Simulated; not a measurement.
**Straining CO2 (Pa-3): density functionals against G0W0**

Wanted: gap changes of CO2 (Pa-3) under several strains (per length; ions relaxed at each).

Method: a semilocal functional, HSE06 and G0W0, plane waves, PAW.

## (1) Starting point

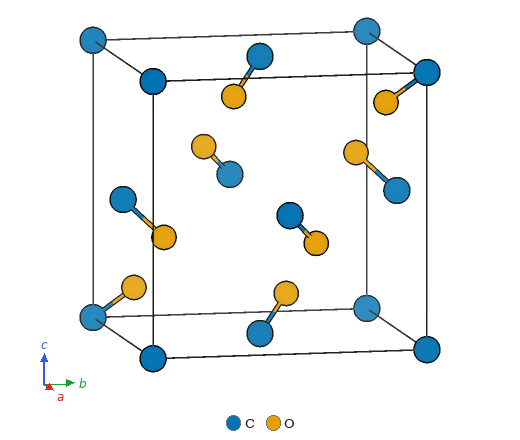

The starting structure, seen slightly off an axis (carbon blue, oxygen orange). Bonds to atoms that aren't drawn are left out. Some periodic images of atoms are drawn too.

The start is the Materials Project's (PBE, PBE+U or r2SCAN) relaxed structure.

## (2) Unstrained: relaxing the ions

A relaxation at this level of theory: leftover forces would pass straight into the levels.

This step: DFT, PBE, plane waves, PAW; PAW set soft_1.

Contents of input.yaml:

```yaml
crystal:
  lattice:
    - [5.49707328, 0.0, 0.0]
    - [0.0, 5.49707328, 0.0]
    - [0.0, 0.0, 5.49707328]
  atoms:
    - { symbol: C, position: [0.0, 0.0, 0.0] }
    - { symbol: C, position: [0.5, 0.0, 0.5] }
    - { symbol: C, position: [0.5, 0.5, 0.0] }
    - { symbol: C, position: [0.0, 0.5, 0.5] }
    - { symbol: O, position: [0.12253698, 0.12253698, 0.12253698] }
    - { symbol: O, position: [0.37746302, 0.87746302, 0.62253698] }
    - { symbol: O, position: [0.62253698, 0.37746302, 0.87746302] }
    - { symbol: O, position: [0.87746302, 0.62253698, 0.37746302] }
    - { symbol: O, position: [0.87746302, 0.87746302, 0.87746302] }
    - { symbol: O, position: [0.62253698, 0.12253698, 0.37746302] }
    - { symbol: O, position: [0.37746302, 0.62253698, 0.12253698] }
    - { symbol: O, position: [0.12253698, 0.37746302, 0.62253698] }
kpoints:
  mp_grid: { grid: [4, 4, 4] }
hamiltonian:
  xc: pbe
  pseudopotentials: { kind: paw, paw: { folder: soft_1 } }
scf:
  occupations: { method: fermi_dirac, width: 0.02 }
relax:
  f_tol: 0.01
output:
  write_density: true
  write_potential: true
  elf: true
  volumetric_format: npy
```

Launch:

```
$ dft run input.yaml --threads 3 --pin off --max-ram 92160MiB --backend cuda --events-out ev --progress --plain --runs-dir out --devices 1 --max-vram 13GiB
```

Numbers of over 12 decimals in the logs are rounded to 6 here.

Output:

```text
GPUs: using 1 of 1 available (devices: 1).
Engine: dft, x86_64-unknown-linux-gnu
Pseudopotentials: kind: paw
Pseudopotential: C, paw, valence charge 4, recommended cutoff 420 eV (normal), soft_1/C.paw
Pseudopotential: O, paw, valence charge 6, recommended cutoff 420 eV (normal), soft_1/O.paw
Functional definition: PBE
  parameter kappa = 0.804
  parameter beta = 0.066725
  exchange = pbe_x(kappa = kappa, mu = beta*pi^2/3)
  correlation = pbe_c(beta = beta)
device memory: the entry about to start is reckoned to put 2.6 GiB on a device that reports 45.3 GiB free (of which the cap on the GPU budget leaves the run 13.0 GiB)
GPU FFT provider: cuFFT
GPU libraries: cuBLAS 13.8.2, cuFFT 12.4.0, cuSOLVER 12.3.4
Crystal: 12 atoms, lattice volume = 166.110 Å³
Basis set: ecut = 420 eV, 3239 PW (Γ), exchange–correlation on 80×80×80 points (8 copies of the dense FFT grid, shifted against one another)
Bands: 44, of which v1, the nominal top of the filled ones, is band 32 counted from 1 (31 counted from 0)
Symmetry: 24 space group operations
Space group: Pa-3 (ITA 205), of the structure as read, at distance tolerance 5.5e-5 Å
k-points: 11 of 64
Non-local potential: C, projectors of the file, l = 0: 2, l = 1: 2, l = 2: 1
Non-local potential: O, projectors of the file, l = 0: 2, l = 1: 2, l = 2: 1
PAW form: soft (Blöchl's): semilocal exchange-correlation on the pseudo side does not see the compensation charge
PAW one-centre angular grid: C, 110 points (default); XC on 64 Gauss nodes
PAW one-centre angular grid: O, 110 points (default); XC on 64 Gauss nodes
Initial density: superposition of atomic densities (chi_scale 0.1, normalization cell, long waves kept (reshape's long-wave potential 0.02 eV rms))
Initial wavefunctions: pseudopotential atomic-orbital guess
GPU buffer pool allocated for 64000 grid points (all kernels)
GPU transforms: local potential and band sums: pruned to the plane-wave sphere, on 40×40×40
Functional: x = pbe(κ = 0.804, μ = 0.219515), c = pbe(β = 0.066725)
SCF iter   1: F=—  HF=-5543.044611 eV  |F-HF|=—  |Δ(HF+E_count)|=         —  Δρ=1.00e-1  dr2=1.21e1  ethr=3.10e-3  ⟨swp⟩=7.5  Hψ=2251  notcnv=0
preconditioner: auto → Resta (q_TF=auto, 2.327 Å⁻¹)  ε∞=2.9  [insulator: Δε(μ)=7.892 eV  Ē_g=16.625 eV  σ=0.020 eV  W_gap=1.00  n_scr=32 (ndim 8)  ℏωp=23.0 eV  f_vac=0.064  D(μ)=0.00/eV (n_scr^D=0)  ε∞_Penn≈2.9]
SCF iter   2: F=—  HF=-5539.934372 eV  |F-HF|=—  |Δ(HF+E_count)|=    3.11e0  Δρ=4.22e-2  dr2=1.60e0  ethr=3.10e-3  ⟨swp⟩=3.0  Hψ=1079  notcnv=0  defer=48
SCF iter   3: F=—  HF=-5539.574414 eV  |F-HF|=—  |Δ(HF+E_count)|=   3.60e-1  Δρ=1.70e-2  dr2=3.49e-1  ethr=2.50e-3  ⟨swp⟩=2.4  Hψ=782  notcnv=0  defer=48
[...]
device memory: the entry about to start is reckoned to put 3.1 GiB on a device that reports 45.2 GiB free (of which the cap on the GPU budget leaves the run 13.0 GiB)
NSCF: frozen V_eff on 11 k-points
[...]
SCF converged after 3 iterations
Free energy (F): -5539.526608 eV
Harris-Foulkes:  -5539.526608 eV  (|F-HF|=3.74e-9)
Internal energy: -5539.526608 eV  (E = F + TS)
E sigma→0 (E₀):  -5539.526608 eV
Fermi energy:    1.796534 eV
--- Per-component energies (eV) ---
  E_band       = -568.288002
  E_kinetic    = 1680.542086
  E_local      = -4591.606718  (includes V_loc(G=0)·N_el)
  E_nonlocal   = 519.544611
  E_hartree    = 1571.515149
  E_xc         = -744.463072
  E_vxc        = -939.483230  (∫ρ·V_xc dr)
  E_paw        = -1703.552672  (= ΣΔE_a)
  E_vpaw       = -380.318974  (= ΣTr[D̂ρ^β])
  E_aug_tail   = 0.006179  (compensation charges beyond the density's cutoff)
  E_ewald      = -2271.512170
  E_smearing   = -0.000000  (= −TS)
  E_closure    = 0.000000  (closes the sum)
  Σ components = -5539.526608   (vs F -5539.526608, Δ=0.00e0)
--- Forces (eV/Å), atoms counted from 1 ---
  atom   1  C      0.00000000    -0.00000000     0.00000000
  atom   2  C      0.00000000    -0.00000000    -0.00000000
  atom   3  C     -0.00000000    -0.00000000     0.00000000
  atom   4  C     -0.00000000    -0.00000000     0.00000000
  atom   5  O      0.00560782     0.00560782     0.00560782
  atom   6  O     -0.00560782    -0.00560782     0.00560782
  atom   7  O      0.00560782    -0.00560782    -0.00560782
  atom   8  O     -0.00560782     0.00560782    -0.00560782
  atom   9  O     -0.00560782    -0.00560782    -0.00560782
  atom  10  O      0.00560782     0.00560782    -0.00560782
  atom  11  O     -0.00560782     0.00560782     0.00560782
  atom  12  O      0.00560782    -0.00560782     0.00560782
  max |Σ_I F_I| component: 8.67e-19 eV/Å
--- Band table (eV; the first three rows and the last of 11) ---
  k-point 0: bands = [... 28 lower, -1.8756, -1.8756, -1.6497, -1.6497, 5.2125, 6.2921, 6.2921, 6.2921, ... 8 higher]
  k-point 1: bands = [... 28 lower, -1.9112, -1.8253, -1.7668, -1.6687, 5.6276, 6.2316, 6.3849, 6.4280, ... 8 higher]
  k-point 2: bands = [... 28 lower, -1.9922, -1.9922, -1.7318, -1.7318, 6.2318, 6.2318, 6.4869, 6.4869, ... 8 higher]
  k-point 10: bands = [... 28 lower, -2.0116, -2.0116, -2.0116, -2.0116, 6.2194, 6.2194, 6.2194, 6.2194, ... 8 higher]
--- Relaxed structure (3 steps of the walk, 3 accepted, 0 SCFs on fresh bases) ---
  F+E_penalty+E_count = -5539.52660783 eV   max|allowed force component| = 5.608e-3 eV/Å
  atoms:
    - { symbol: C, position: [0, 0, 0] }
    - { symbol: C, position: [0.5, 0, 0.5] }
    - { symbol: C, position: [0.5, 0.5, 0] }
    - { symbol: C, position: [0, 0.5, 0.5] }
    - { symbol: O, position: [0.122637, 0.122637, 0.122637] }
    - { symbol: O, position: [0.377363, 0.877363, 0.622637] }
    - { symbol: O, position: [0.622637, 0.377363, 0.877363] }
    - { symbol: O, position: [0.877363, 0.622637, 0.377363] }
    - { symbol: O, position: [0.877363, 0.877363, 0.877363] }
    - { symbol: O, position: [0.622637, 0.122637, 0.377363] }
    - { symbol: O, position: [0.377363, 0.622637, 0.122637] }
    - { symbol: O, position: [0.122637, 0.377363, 0.622637] }
```

Wall time 4.8 s (1 × NVIDIA H100 80GB HBM3 (shared by 6 runs) with 3 threads of AMD EPYC 7R13 (Zen 3), shared host); peak memory 0.96 GiB.

No atom moved by 0.005 Å in the relaxation.

## (3) Unstrained: PBE

Contents of input.yaml:

```yaml
crystal:
  lattice:
    - [5.49707328, 0.0, 0.0]
    - [0.0, 5.49707328, 0.0]
    - [0.0, 0.0, 5.49707328]
  atoms:
    - { symbol: C, position: [0.0, 0.0, 0.0] }
    - { symbol: C, position: [0.5, 0.0, 0.5] }
    - { symbol: C, position: [0.5, 0.5, 0.0] }
    - { symbol: C, position: [0.0, 0.5, 0.5] }
    - { symbol: O, position: [0.1226372784, 0.1226372784, 0.1226372784] }
    - { symbol: O, position: [0.3773627216, 0.8773627216, 0.6226372784] }
    - { symbol: O, position: [0.6226372784, 0.3773627216, 0.8773627216] }
    - { symbol: O, position: [0.8773627216, 0.6226372784, 0.3773627216] }
    - { symbol: O, position: [0.8773627216, 0.8773627216, 0.8773627216] }
    - { symbol: O, position: [0.6226372784, 0.1226372784, 0.3773627216] }
    - { symbol: O, position: [0.3773627216, 0.6226372784, 0.1226372784] }
    - { symbol: O, position: [0.1226372784, 0.3773627216, 0.6226372784] }
kpoints:
  mp_grid: { grid: [4, 4, 4] }
  band_path:
    path:
      - [0.0, 0.0, 0.0]
      - [0.0, 0.5, 0.0]
      - [0.5, 0.5, 0.0]
      - [0.5, 0.5, 0.5]
      - [0.5, 0.0, 0.0]
    npoints: 1
hamiltonian:
  xc: pbe
  pseudopotentials: { kind: paw, paw: { folder: soft_1 } }
scf:
  occupations: { method: fermi_dirac, width: 0.02 }
  n_extra_bands: 8
output:
  eigenvalues: true
  forces: true
  stress: true
  write_density: true
  write_potential: true
  elf: true
  volumetric_format: npy
```

Output:

```text
[...]
GPUs: using 1 of 1 available (devices: 1).
[...]
GPU FFT provider: cuFFT
GPU libraries: cuBLAS 13.8.2, cuFFT 12.4.0, cuSOLVER 12.3.4
Crystal: 12 atoms, lattice volume = 166.110 Å³
Basis set: ecut = 420 eV, 3239 PW (Γ), exchange–correlation on 80×80×80 points (8 copies of the dense FFT grid, shifted against one another)
Bands: 40, of which v1, the nominal top of the filled ones, is band 32 counted from 1 (31 counted from 0)
Symmetry: 24 space group operations
[...]
k-points: 11 of 64
[...]
GPU buffer pool allocated for 64000 grid points (all kernels)
[...]
SCF iter   1: F=—  HF=-5543.020386 eV  |F-HF|=—  |Δ(HF+E_count)|=         —  Δρ=1.00e-1  dr2=1.20e1  ethr=3.10e-3  ⟨swp⟩=6.8  Hψ=2012  notcnv=0
[...]
SCF iter   8: F=-5539.526608 eV  HF=-5539.526608 eV  |F-HF|=1.65e-8  |Δ(HF+E_count)|=   1.35e-7  Δρ=7.50e-6  dr2=5.74e-8  ethr=1.56e-10  ⟨swp⟩=15.5  Hψ=4045  notcnv=0
SCF 1 converged in 8 iterations: F = -5539.526608 eV  dr2 = 5.74e-8
[...]
NSCF: frozen V_eff on 5 k-points
SCF converged after 8 iterations
Free energy (F): -5539.526608 eV
[...]
Internal energy: -5539.526608 eV  (E = F + TS)
E sigma→0 (E₀):  -5539.526608 eV
Fermi energy:    1.796601 eV
[...]
--- Forces (eV/Å), atoms counted from 1 ---
  atom   1  C      0.00000000    -0.00000000    -0.00000000
  atom   2  C      0.00000000    -0.00000000     0.00000000
  atom   3  C      0.00000000    -0.00000000    -0.00000000
  atom   4  C      0.00000000     0.00000000    -0.00000000
  atom   5  O      0.00575354     0.00575354     0.00575354
  atom   6  O     -0.00575354    -0.00575354     0.00575354
  atom   7  O      0.00575354    -0.00575354    -0.00575354
  atom   8  O     -0.00575354     0.00575354    -0.00575354
  atom   9  O     -0.00575354    -0.00575354    -0.00575354
  atom  10  O      0.00575354     0.00575354    -0.00575354
  atom  11  O     -0.00575354     0.00575354     0.00575354
  atom  12  O      0.00575354    -0.00575354     0.00575354
  max |Σ_I F_I| component: 5.20e-18 eV/Å
--- Stress (GPa, compression-positive) ---
        2.224192       0.000000       0.000000
        0.000000       2.224192       0.000000
        0.000000       0.000000       2.224192
  P = ⅓ Tr σ = 2.2242 GPa (22.242 kbar)
--- Band table (eV; the first three rows and the last of 11) ---
  k-point 0: bands = [... 28 lower, -1.8755, -1.8755, -1.6496, -1.6496, 5.2125, 6.2922, 6.2922, 6.2922, ... 4 higher]
  k-point 1: bands = [... 28 lower, -1.9110, -1.8252, -1.7666, -1.6686, 5.6276, 6.2316, 6.3850, 6.4281, ... 4 higher]
  k-point 2: bands = [... 28 lower, -1.9921, -1.9921, -1.7317, -1.7317, 6.2319, 6.2319, 6.4870, 6.4870, ... 4 higher]
  k-point 10: bands = [... 28 lower, -2.0115, -2.0115, -2.0115, -2.0115, 6.2195, 6.2195, 6.2195, 6.2195, ... 4 higher]
```

Run time: 6.8 s. Hardware: 1 × NVIDIA H100 80GB HBM3 (shared by 6 runs) with 3 threads; peak memory 0.92 GiB.

This step gave:

```yaml
pressure: 2.224 GPa
gap: 6.862 eV
valence_top_at: Γ
conduction_bottom_at: Γ
least_direct_gap: 6.862 eV
```

The gap is direct, at Γ.

## (4) Unstrained: G0W0

Now the one-shot GW correction: screening in the RPA, then the self-energy of the levels asked for. This step takes PAW set soft_1 files.

This step: G0W0 on PBE, plane waves, PAW; PAW set soft_1.

input.yaml, the sections that differ from step 3:

```yaml
kpoints:
  mp_grid: { grid: [2, 2, 2] }
scf:
  occupations: { method: fixed }
gw:
  n_empty_bands: 624
  ecut_chi: 140
  qp_bands: [v4, c4]
  qp_kpoints: band_edges
  screening: { model: contour_deformation }
# crystal, hamiltonian: as in step 3
# output: removed
```

Output:

```text
GPUs: using 1 of 1 available (devices: 1).
[...]
concurrent solve slots: 2 of 3 are kept, ahead of what memory takes: no pass of the eigensolver takes more rounds on 2
[...]
GPU FFT provider: cuFFT
GPU libraries: cuBLAS 13.8.2, cuFFT 12.4.0, cuSOLVER 12.3.4
Crystal: 12 atoms, lattice volume = 166.110 Å³
Basis set: ecut = 420 eV, 3239 PW (Γ)
Bands: 44, of which v1, the nominal top of the filled ones, is band 32 counted from 1 (31 counted from 0)
Symmetry: 24 space group operations
[...]
k-points: 4 of 8
[...]
GPU buffer pool allocated for 64000 grid points (all kernels)
[...]
SCF iter   1: F=—  HF=-5543.015361 eV  |F-HF|=—  |Δ(HF+E_count)|=         —  Δρ=1.00e-1  dr2=1.20e1  ethr=3.10e-3  ⟨swp⟩=4.2  Hψ=614  notcnv=0  defer=21
[...]
SCF iter   8: F=-5539.522195 eV  HF=-5539.522195 eV  |F-HF|=1.46e-8  |Δ(HF+E_count)|=   1.48e-7  Δρ=6.46e-6  dr2=4.63e-8  ethr=1.56e-10  ⟨swp⟩=9.0  Hψ=853  notcnv=0
SCF 1 converged in 8 iterations: F = -5539.522195 eV  dr2 = 4.63e-8
[...]
G₀W₀ screening: q 1/4
[... further progress lines ...]
SCF converged after 8 iterations
Free energy (F): -5539.522195 eV
[...]
Internal energy: -5539.522195 eV  (E = F + TS)
E sigma→0 (E₀):  -5539.522195 eV
Fermi energy:    -1.649602 eV
[...]
--- Band table (eV) ---
  k-point 0: bands = [... 28 lower, -1.8756, -1.8756, -1.6496, -1.6496, 5.2122, 6.2921, 6.2921, 6.2921, ... 8 higher]
  k-point 1: bands = [... 28 lower, -1.9921, -1.9921, -1.7318, -1.7318, 6.2318, 6.2318, 6.4869, 6.4869, ... 8 higher]
  k-point 2: bands = [... 28 lower, -1.9602, -1.9602, -1.9602, -1.9602, 6.2315, 6.2315, 6.2315, 6.2315, ... 8 higher]
  k-point 3: bands = [... 28 lower, -2.0115, -2.0115, -2.0115, -2.0115, 6.2195, 6.2195, 6.2195, 6.2195, ... 8 higher]
--- G₀W₀: contour deformation, 5 samples at zero and on the imaginary axis and 0 off it, 8 q-points, 624 empty bands' worth ---
  eigenvalues of the whole cell's RPA ε∞ on this k-mesh (on a slab, of 1 + 4πα/V) = 1.9482, 1.9482, 1.9482; static W/v taken at q = 0 is 0.513302
  gw.qp_kpoints: band_edges: 4 of 4 stored k-points solved, in 1 pass; an edge of the gap read off the rows below is read off those points alone
    ik  band        ε_KS         Σx   Σc(E_QP)       V_xc       Z   E_QP_lin       E_QP  E_QP is
     0    29     -1.8756   -25.8725     3.2484   -20.4122  0.8144    -4.1249    -4.0873  root
     0    30     -1.8756   -25.8725     3.2484   -20.4122  0.8144    -4.1249    -4.0873  root
     0    31     -1.6496   -26.2216     3.2217   -20.8394  0.8142    -3.8448    -3.8100  root
     0    32     -1.6496   -26.2216     3.2217   -20.8394  0.8142    -3.8448    -3.8100  root
     0    33      5.2122    -6.4800    -3.3013   -11.2744  0.8779     6.7164     6.7053  root
     0    34      6.2921   -11.0089    -3.4056   -17.3060  0.8387     9.2344     9.1836  root
     0    35      6.2921   -11.0089    -3.4056   -17.3060  0.8387     9.2344     9.1836  root
     0    36      6.2921   -11.0089    -3.4056   -17.3060  0.8387     9.2344     9.1836  root
[...]
3    33      6.2195   -10.9002    -3.3877   -17.1566  0.8395     9.1375     9.0882  root
     3    34      6.2195   -10.9002    -3.3877   -17.1566  0.8395     9.1375     9.0882  root
     3    35      6.2195   -10.9002    -3.3877   -17.1566  0.8395     9.1375     9.0882  root
     3    36      6.2195   -10.9002    -3.3877   -17.1566  0.8395     9.1375     9.0882  root
```

Run time: 12 s. Hardware: 1 × NVIDIA H100 80GB HBM3 (shared by 6 runs) with 3 threads; peak memory 1.3 GiB; 11 s of CPU time.

This step gave:

```
bands summed                                 : 656
RPA ε∞ on this mesh (eigenvalues)            : 1.948, 1.948, 1.948
plane waves in the screening matrix          : 619
q-points in the mesh                         : 8
G0W0 gap on the mesh                         : 10.52 eV
k of the valence top                         : 0, 0, 0
k of the conduction bottom                   : 0, 0, 0
starting gap on the mesh                     : 6.862 eV
Z at the valence top                         : 0.8142
Z at the conduction bottom                   : 0.8779
least direct G0W0 gap on the computed points : 10.52 eV
```

The gap on the mesh goes from 6.86 eV to 10.52 eV, a correction of +3.65 eV. Between the two edge states, bare exchange in place of the xc potential would open the gap by 10.18 eV, and correlation takes back 6.52 eV.

## (5) Unstrained: HSE06

HSE06 mixes in a quarter of exact exchange at short range. Exchange couples all pairs of k points, which makes a full band path dear, so levels are read on the mesh and at chosen points.

This step: DFT, HSE06, plane waves, PAW; PAW set soft_1.

input.yaml, as its differences from that of step 4:

```diff
@@ -20,4 +20,12 @@
   mp_grid: { grid: [2, 2, 2] }
+  band_path:
+    path:
+      - [0.0, 0.0, 0.0]
+      - [0.0, 0.5, 0.0]
+      - [0.5, 0.5, 0.0]
+      - [0.5, 0.5, 0.5]
+      - [0.5, 0.0, 0.0]
+    npoints: 1
 hamiltonian:
-  xc: pbe
+  xc: hse06
   pseudopotentials: { kind: paw, paw: { folder: soft_1 } }
@@ -25,7 +33,4 @@
   occupations: { method: fixed }
-gw:
-  n_empty_bands: 624
-  ecut_chi: 140
-  qp_bands: [v4, c4]
-  qp_kpoints: band_edges
-  screening: { model: contour_deformation }
+  n_extra_bands: 8
+output:
+  eigenvalues: true
```

Output:

```text
[...]
exact exchange: scf.exx.singularity resolves to wigner_seitz, which cuts the screened interaction at the faces of the exchange supercell's Wigner-Seitz cell, so that each pair interacts once, at the shortest of its separations (the periodic images that this leaves out come, for a point-like exchange hole, to about 0.002 eV on a filled level). The cut falls within the interaction's reach, and what an exchange supercel [...]
GPUs: using 1 of 1 available (devices: 1).
[...]
davidson cushion auto → on  (no smearing: the cushion is to keep the highest requested band from converging to the state above it; pin scf.eigensolver.cushion to override)
[...]
GPU FFT provider: cuFFT
GPU libraries: cuBLAS 13.8.2, cuFFT 12.4.0, cuSOLVER 12.3.4
Crystal: 12 atoms, lattice volume = 166.110 Å³
Basis set: ecut = 420 eV, 3239 PW (Γ)
Bands: 40, of which v1, the nominal top of the filled ones, is band 32 counted from 1 (31 counted from 0)
Symmetry: 24 space group operations
[...]
hybrid outer 2: dexx = +9.517e-7 eV, tail = 2.73e-8 eV, Δε = 8.21e-4 eV (about 1.81e-5 eV left of the loop's levels)
[...]
hybrid SCF converged: 2 outer / 10 inner (+5 warm-up), last move |dexx| = 9.52e-7 eV, tail = 2.73e-8 eV
Stability not checked: this state was not tested for a lower state beside it, because the functional holds exact exchange (a hybrid, or Hartree-Fock), whose exchange loop this test does not read (fock_operator; see scf.lower_state_search)
Free energy (F): -5537.026703 eV
Frozen-core exchange: fock
[...]
Internal energy: -5537.026703 eV  (E = F + TS)
E sigma→0 (E₀):  -5537.026703 eV
Fermi energy:    -2.890862 eV
[...]
--- Band table (eV) ---
  k-point 0: bands = [... 28 lower, -3.1325, -3.1325, -2.8909, -2.8909, 5.7243, 7.0596, 7.0596, 7.0596, ... 4 higher]
  k-point 1: bands = [... 28 lower, -3.2580, -3.2580, -2.9798, -2.9798, 6.9799, 6.9799, 7.2355, 7.2355, ... 4 higher]
  k-point 2: bands = [... 28 lower, -3.2251, -3.2251, -3.2251, -3.2251, 6.9714, 6.9714, 6.9714, 6.9714, ... 4 higher]
  k-point 3: bands = [... 28 lower, -3.2753, -3.2753, -3.2753, -3.2753, 6.9770, 6.9770, 6.9770, 6.9770, ... 4 higher]
```

Elapsed: 17 s, on 1 × NVIDIA H100 80GB HBM3 (shared by 6 runs) with 3 threads; peak memory 1.1 GiB.

This step gave:

- gap: 8.615 eV
- valence top at: Γ
- conduction bottom at: Γ
- least direct gap: 8.615 eV
- exact-exchange fraction: 0.25

The gap stands +1.75 eV against PBE.

(Continued in part 2 of 4.)

[Paths, hosts, dates, memory and timing lines, banners, echoed tables and standing remarks are left out of the program output.]

[Logs are printed without paths, hosts, clocks, repeated set-up lines and the standing remarks that a program may print on its own settings, such as how far it seeks lower states.]

[Runs of the session that timed out or met a known fault of the program may be left out.]

[Cells called generated may have been cut or substituted from an entry of the Crystallography Open Database or the Materials Project.]

[Hosts, paths, dates, database ids (printed as entryN), source tags and the programs' standing remarks are cut or masked in the printed files.]
